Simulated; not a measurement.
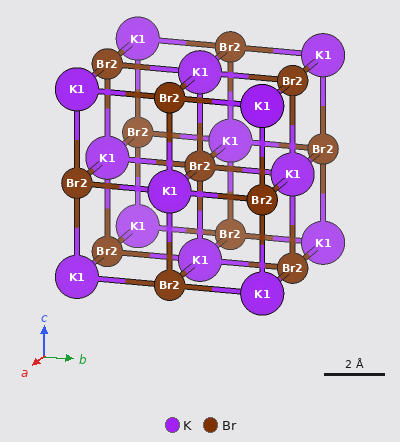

Fig. 1: The structure as given in the input (ball-and-stick view of the cell 4 times as large as that of the calculation, set on its symmetry axes, seen slightly off an axis; atoms are numbered from 1 in the order of the input). Near neighbours in the crystal (not all of them lie inside the picture): K has 6 Br at 3.30 Å; Br has 6 K at 3.30 Å.

**Single-point calculation of KBr**

- system: KBr (Fm-3m, 2 atoms in the cell)
- method: DFT, r2SCAN, plane waves, PAW, no spin polarisation

The structure derives from a Materials Project entry. Figures and captions count atoms from 1; the log counts them from 0 in places.

## Input file
```yaml
crystal:
  lattice:
    - [0.0, 3.3044225853, 3.3044225853]
    - [3.3044225853, 0.0, 3.3044225853]
    - [3.3044225853, 3.3044225853, 0.0]
  atoms:
    - { symbol: K, position: [0.0, 0.0, 0.0] }
    - { symbol: Br, position: [0.5, 0.5, 0.5] }
basis:
  ecutwfc: 500
kpoints:
  mp_grid: { grid: [6, 6, 6] }
hamiltonian:
  xc: r2scan
scf:
  occupations: { method: fermi_dirac, width: 0.3 }
output:
  forces: true
  eigenvalues: true
  stress: true
```

Run on 1 thread of Arm Neoverse V2, 24 GiB of memory available, shared host.

Launched with:
```bash
dft run input.yaml --threads 1 --pin off --max-ram 2560MiB --backend cpu --events-out ev --progress --plain --runs-dir out
```

## Log
```
band count auto-derived: 13 (N_el = 16.0; filled up to band 8; 12 by the electrons, moments and atoms)
Engine: dft, aarch64-unknown-linux-gnu
Pseudopotentials: kind: paw
Pseudopotential: K, paw, valence charge 9, recommended cutoff 500 eV (meta_gga), K.paw
Pseudopotential: Br, paw, valence charge 7, recommended cutoff 500 eV (meta_gga), Br.paw
Functional definition: r2SCAN
  parameter k0 = 0.174
  parameter k1 = 0.065
  parameter a1 = 4.9479
  exchange = r2scan_x(k0 = k0, k1 = k1, a1 = a1)
  correlation = r2scan_c
Crystal: 2 atoms, lattice volume = 72.163 Å³
Basis set: ecut = 500 eV, 1837 PW (Γ), exchange–correlation on 144×144×144 points (64 copies of the dense FFT grid, shifted against one another)
Bands: 13, of which v1, the nominal top of the filled ones, is band 8 counted from 1 (7 counted from 0)
Symmetry: 48 space group operations
Space group: Fm-3m (ITA 225), of the structure as read, at distance tolerance 4.2e-5 Å
k-points: 16 of 216
Non-local potential: K, projectors of the file, l = 0: 3, l = 1: 2, l = 2: 2
Non-local potential: Br, projectors of the file, l = 0: 2, l = 1: 2, l = 2: 2
PAW form: soft (Blöchl's): semilocal exchange-correlation on the pseudo side does not see the compensation charge
PAW frozen core: K, regenerated for the run's functional (the file was generated under x = pbe(κ = 0.804, μ = 0.2195149727645171), c = pbe(β = 0.06672455060314922))
PAW frozen core: Br, regenerated for the run's functional (the file was generated under x = pbe(κ = 0.804, μ = 0.2195149727645171), c = pbe(β = 0.06672455060314922))
PAW one-centre angular grid: K, 302 points (default); XC on 160 Gauss nodes
PAW one-centre angular grid: Br, 302 points (default); XC on 160 Gauss nodes
Initial density: superposition of atomic densities (neutral atoms: chi_scale 0, normalization atom), corrected by the library's trained network
Initial wavefunctions: pseudopotential atomic-orbital guess
Functional: x = r2scan, c = r2scan; τ floored in thin density (d = 2e-4 eV/Å³)
SCF iter   1: F=—  HF=-4339.299665 eV  |F-HF|=—  |Δ(HF+E_count)|=         —  Δρ=2.48e-3  dr2=3.38e-3  dr2_τ=2.28e-3  ethr=1.77e-3  ⟨swp⟩=5.7  Hψ=1278  notcnv=0
preconditioner: auto → none  [insulator: Δε(μ)=5.149 eV  Ē_g=16.028 eV  σ=0.300 eV  W_gap=1.00  n_scr=14 (ndim 8)  ℏωp=16.4 eV  f_vac=0.061  D(μ)=0.00/eV (n_scr^D=0)  ε∞_Penn≈2.0]
SCF iter   2: F=—  HF=-4339.313190 eV  |F-HF|=—  |Δ(HF+E_count)|=   1.35e-2  Δρ=1.04e-3  dr2=2.88e-4  dr2_τ=5.63e-5  ethr=2.11e-5  ⟨swp⟩=2.0  Hψ=526  notcnv=0
SCF iter   3: F=—  HF=-4339.313286 eV  |F-HF|=—  |Δ(HF+E_count)|=   9.55e-5  Δρ=3.94e-4  dr2=3.91e-5  dr2_τ=4.98e-6  ethr=1.80e-6  ⟨swp⟩=2.4  Hψ=329  notcnv=0
SCF iter   4: F=—  HF=-4339.313307 eV  |F-HF|=—  |Δ(HF+E_count)|=   2.16e-5  Δρ=6.47e-5  dr2=9.79e-7  dr2_τ=5.41e-7  ethr=2.45e-7  ⟨swp⟩=2.0  Hψ=322  notcnv=0
iter 5 did not close the SCF: its close was put off for the readings that it lacked (scf_convergence_deferred on its scf_iter line)
SCF iter   5: F=-4339.313309 eV  HF=-4339.313309 eV  |F-HF|=2.30e-8  |Δ(HF+E_count)|=   1.56e-6  Δρ=5.88e-6  dr2=1.08e-8  dr2_τ=3.53e-9  ethr=6.12e-9  ⟨swp⟩=2.0  Hψ=327  notcnv=0
SCF iter   6: F=-4339.313309 eV  HF=-4339.313309 eV  |F-HF|=4.73e-11  |Δ(HF+E_count)|=   2.67e-8  Δρ=4.75e-7  dr2=1.72e-10  dr2_τ=1.18e-11  ethr=6.72e-11  ⟨swp⟩=2.2  Hψ=781  notcnv=0
SCF 1 converged in 6 iterations: F = -4339.313309 eV  dr2 = 1.72e-10
  greatest PAW one-centre occupation: 0.989 electrons in one spin orbital (limit 2), on the K atom at site 0 (counted from 0), in its partial waves of l = 0
```

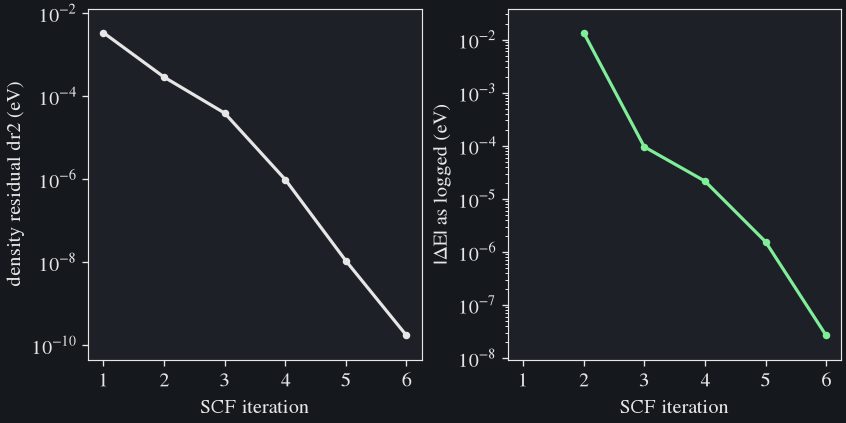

Fig. 2: Convergence of the self-consistent field: density residual dr2 and size of the energy change against the SCF iteration. The residual falls at every step.

```
SCF converged after 6 iterations
Free energy (F): -4339.313309 eV
Harris-Foulkes:  -4339.313309 eV  (|F-HF|=4.73e-11)
Internal energy: -4339.313022 eV  (E = F + TS)
E sigma→0 (E₀):  -4339.313165 eV
Entropy (-TS):   -0.000287 eV (-0.144 meV/atom)
Fermi energy:    3.791299 eV
--- Per-component energies (eV) ---
  E_band       = -144.927676
  E_kinetic    = 388.863514
  E_local      = -839.932401  (includes V_loc(G=0)·N_el)
  E_nonlocal   = 82.393456
  E_hartree    = 272.311971
  E_xc         = -385.699505
  E_vxc        = -302.332361  (∫ρ·V_xc dr)
  E_paw        = -3057.980518  (= ΣΔE_a)
  E_vpaw       = -35.692927  (= ΣTr[D̂ρ^β])
  E_aug_tail   = -0.000003  (compensation charges beyond the density's cutoff)
  E_vtau       = 17.149223  (kinetic-family band-sum trace: ∫τ·v_τ [+ j·A + Jᵃ·Aᵃ] dr)
  E_ewald      = -798.915158
  E_core_change = -0.354379  (= ΣΔE_core)
  E_smearing   = -0.000287  (= −TS)
  E_closure    = 0.000000  (closes the sum)
  Σ components = -4339.313309   (vs F -4339.313309, Δ=0.00e0)
--- Forces (eV/Å), atoms counted from 1 ---
  atom   1  K     -0.00000000     0.00000000    -0.00000000
  atom   2  Br     0.00000000    -0.00000000     0.00000000
  max |Σ_I F_I| component: 3.45e-30 eV/Å
--- Stress (GPa, compression-positive) ---
        0.002006       0.000000      -0.000000
        0.000000       0.002006      -0.000000
       -0.000000      -0.000000       0.002006
  P = ⅓ Tr σ = 0.0020 GPa (0.020 kbar)
--- Band table (eV; the first three rows and the last of 16) ---
  k-point 0: bands = ["-28.1822", "-12.0727", "-10.8879", "-10.8879", "-10.8879", "0.6375", "0.6375", "0.6375", "5.7031", "8.8720", "8.8720", "8.8720", "9.8471"]
  k-point 1: bands = ["-28.1809", "-12.1182", "-10.8891", "-10.8891", "-10.8233", "0.2857", "0.5510", "0.5510", "6.3518", "8.6887", "9.2086", "9.2086", "10.2100"]
  k-point 2: bands = ["-28.1782", "-12.1982", "-10.8915", "-10.8915", "-10.7045", "-0.2814", "0.3878", "0.3878", "7.4194", "8.9473", "10.1101", "10.1101", "11.1194"]
  k-point 15: bands = ["-28.1752", "-12.0401", "-10.9630", "-10.9363", "-10.8271", "-0.0723", "0.1699", "0.1890", "7.7504", "9.3854", "9.5040", "10.7161", "11.4599"]
```

## Summary

- outcome: converged
- space group (tolerance 0.01 Å): Fm-3m (225)
- electrons treated: 16
- free energy: −4339.3133 eV
- Fermi energy: 3.791 eV
- gap on the k-point mesh: 5.07 eV
- pressure: 0.00 GPa
- largest force (length of the vector): under 0.001 eV/Å
- wall time: 2.8 s
- peak memory: 0.48 GiB

Settings chosen away from the usual ones: scf.occupations.width removed; scf.occupations.method set to tetrahedron_uncorrected (from gaussian); scf.occupations.method set to fermi_dirac (from tetrahedron_uncorrected); scf.occupations.width set to 0.3. These settings are looser than, or depart from, a standard set-up, so the numbers are not reference values for this system.
